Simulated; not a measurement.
# AlAs: what strain does to the gap

AlAs (space group F4̄3m, No. 216), a = 5.677 Å. The plane perpendicular to [111] was stretched or squeezed and the cell left free along [111], as in a thin film on a substrate; bands by the unnamed code with r²SCAN and spin–orbit coupling. The gap is that between the band edges, searched over the whole zone.

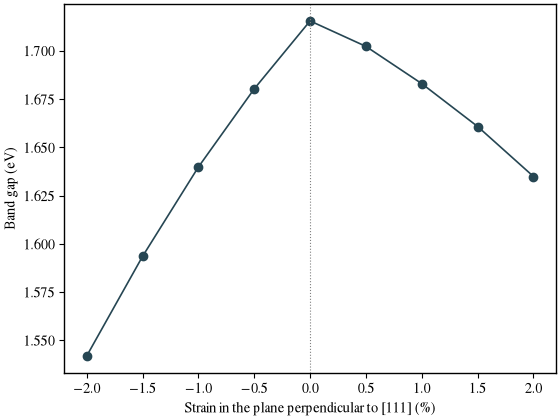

Strain of either sign narrows the gap from its 1.72 eV at rest: compression by 70 meV per percent, stretching by 26 meV per percent, taken from the steps next to rest. Such a kink is the mark of degenerate band edges: strain makes directions of the cubic crystal unequal, the levels or valleys part, and the one that moves into the gap sets it. The gap itself is probably too small, as r²SCAN gaps mostly are.

Unless a measurement is named, the values are calculated.

Measured cost of this study's runs, whether or not they are used above (unnamed code, r2SCAN, spin-orbit, AlAs, 2 atoms, k-mesh 6×6×6, cutoff 500 eV), all on 4 threads of Intel Xeon at 2.50GHz (Skylake/Cascade Lake), shared host:

| run | dense mesh | runs | wall time |
| --- | --- | --- | --- |
| SCF | – | 2 | 7.4 to 7.9 s each |
| cell relaxation | – | 2 | 15 to 26 s each |
| SCF, dense-mesh levels and bands, from a saved state | 12×12×12 | 9 | 22 to 50 s each |
| SCF and states at listed k-points, from a saved state | – | 9 | 25 to 39 s each |
| relaxation of atoms | – | 13 | 37 to 46 s each |

Each time is that of one step. Some steps read the files of earlier runs, which need not all be listed here.
